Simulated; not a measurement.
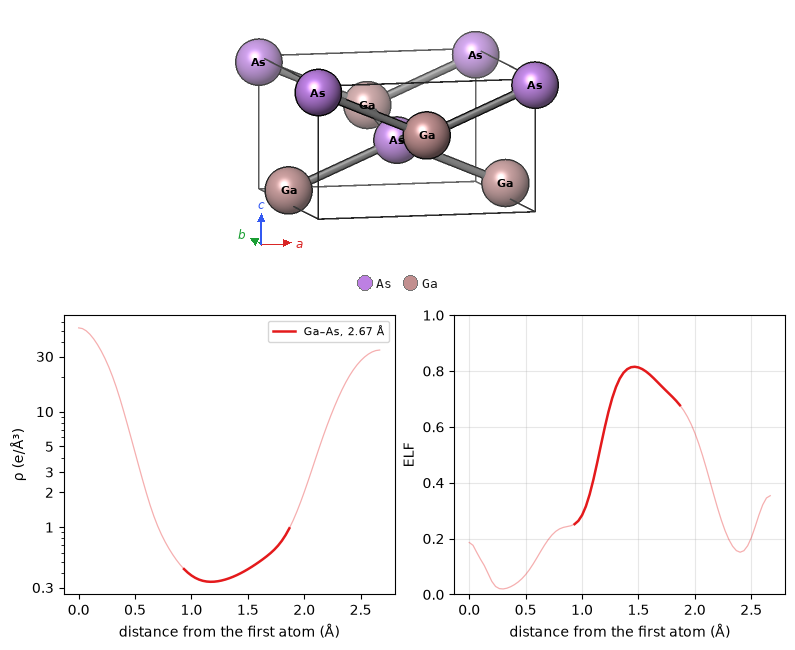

Figure. GaAs. Valence electron density and electron localisation function along straight lines between neighbouring atoms. Thin, pale parts lie inside the atomic spheres. The structure is drawn too.

Space group Imm2; a structure from a database of computed crystals, not necessarily the ambient phase.

Computed with an electronic-structure code, Kohn-Sham DFT of a periodic cell, HF, built-in PAW.

In a PAW calculation such maps are meaningful between the atoms, not at the nuclei.

What can be read from the curves?

Answer. Ga–As (2.67 Å): ρ is about 0.36 e/Å³ halfway; the ELF peaks at about 0.80 between the atoms.

Run time: a run of the HF single point behind this (2 atoms in its input) took 78 s of wall time on 2 threads of Arm Neoverse V1, with a peak memory of 1 GiB. The host was shared, and the program was a development build.
